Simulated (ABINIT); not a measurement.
# LiF: band gap against temperature

Griceite (LiF), cubic, space group Fm3̄m (No. 225), with a = 4.028 Å. The shift comes from the electron–phonon self-energy, computed by ABINIT with LDA and summed on 32 × 32 × 32 phonon wavevectors, taken at the Kohn–Sham energies.

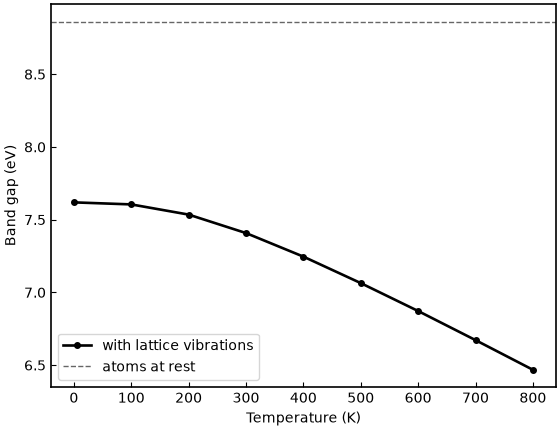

Even at 0 K the zero-point motion lowers the gap by 1243 meV. At 300 K the shift is −1454 meV. Above about 500 K the curve is nearly straight, with a slope of −1.99 meV/K. At the band edges the quasiparticle weight is as low as 0.17, so this simple sum is rough here. Thermal expansion is left out, and the gap of the resting crystal, 8.86 eV, is that of LDA, which is too small as a rule.

Wall times in the study that this comes from, which may hold more runs than are used here (ABINIT, LDA, LiF, 2 atoms, cutoff 42 Ha, q-mesh 4×4×4), all on 4 MPI ranks of Intel Xeon at 2.80GHz (Skylake/Cascade Lake), shared host:

| run | k-mesh | dense mesh | wall time |
| --- | --- | --- | --- |
| phonons and first-order potentials by linear response | 8×8×8 | – | 20 min |
| electron-phonon self-energy | 32×32×32 | 32×32×32 | 5.7 min |

Each time is that of one step. Some steps read the files of earlier runs, which need not all be listed here.
